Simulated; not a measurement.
Single-point calculation of CH4NaOSi (charge +1)

The run: single-point calculation of CH4NaOSi, charge +1. Method and program: RKS PBE0-D4/def2-TZVPP.

The geometry is a minimum found at another level. The geometry comes from this level: PBE0-D4/def2-TZVP.

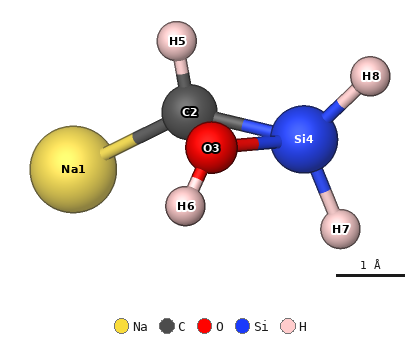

Fig. 1: The input geometry (ball-and-stick view, seen at a tilt; atoms are numbered from 1 in the order of the input). Sticks mark near contacts.

Results in brief

```csv
quantity,value
outcome,converged
total energy,−15427.5416 eV
mean-field energy,−15427.4285 eV
dispersion energy,−0.1130 eV
SCF solution under orbital rotations,stable
HOMO,−11.23 eV
LUMO,−5.22 eV
hardware,"2 threads of Intel Xeon, 15 GiB of memory available, shared host"
wall time,2.5 s (CPU time 4.7 s)
peak memory,0.39 GiB
```

The input
```yaml
crystal:
  periodic: [false, false, false]
  atoms:
    - {symbol: Na, position_ang: [-1.158717, 2.542472, -1.208550]}
    - {symbol: C, position_ang: [0.197360, 0.703597, -0.486541]}
    - {symbol: O, position_ang: [0.321192, 0.139610, 1.085178]}
    - {symbol: Si, position_ang: [0.021898, -1.066108, -0.159575]}
    - {symbol: H, position_ang: [1.255113, 0.931755, -0.658676]}
    - {symbol: H, position_ang: [-0.422768, 0.445118, 1.616151]}
    - {symbol: H, position_ang: [-1.330205, -1.643840, -0.040475]}
    - {symbol: H, position_ang: [1.116117, -2.052604, -0.147501]}
basis:
  gaussian: {orbitals: def2-TZVPP}
total_charge: 1
hamiltonian: {xc: pbe0, dispersion: d4}
output: {orbitals: {seedname: orbitals}}
```

Command:
```bash
dft run in.yaml --threads 2 --pin off --events-out ev --progress --plain --max-ram 4352MiB
```

Log
```
Functional definition: PBE0
  name "PBE0"
  cite "Adamo & Barone, J. Chem. Phys. 110, 6158 (1999) doi:10.1063/1.478522"
  cite "Perdew, Burke & Ernzerhof, Phys. Rev. Lett. 77, 3865 (1996) doi:10.1103/PhysRevLett.77.3865"
  parent pbe
  parameter a = 0.25
  parameter kappa = 0.804
  parameter beta = 0.06672455060314922
  exchange = (1 - a)*pbe_x(kappa = kappa, mu = beta*pi^2/3) + a*exact_x
  correlation = pbe_c(beta = beta)
1144 factors; their error is unknown
mean field evaluation 1: about -15412.6219 eV, gradient 8.6e1 eV
mean field evaluation 2: about -15354.9029 eV, gradient 1.7e2 eV
mean field evaluation 4: about -15426.8210 eV, gradient 1.6e1 eV
mean field evaluation 8: about -15427.3824 eV, gradient 1.5e-1 eV
mean field evaluation 16: about -15427.4285 eV, gradient 5.0e-5 eV
mean field -15427.42849198 eV, -566.9475399937 hartree, gradient 5.0e-5 eV, S^2 0.000000; 0 other end points of the search recorded, 0 dependent functions left out
reference -15427.42852938 eV, -566.9475413682 hartree; 21, 21 occupied and 171, 171 virtual orbitals, 1144 factors
Total energy: -15427.54155496 eV, -566.9516949817 hartree
```

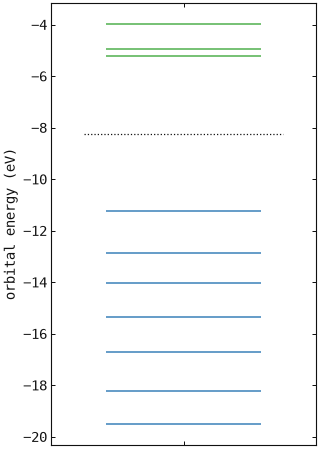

Fig. 2: Orbital energies near the frontier; the dotted line parts filled from empty levels, and levels within 0.02 eV of each other stand side by side. Highest filled −11.23 eV, lowest empty −5.22 eV, 6.01 eV apart.
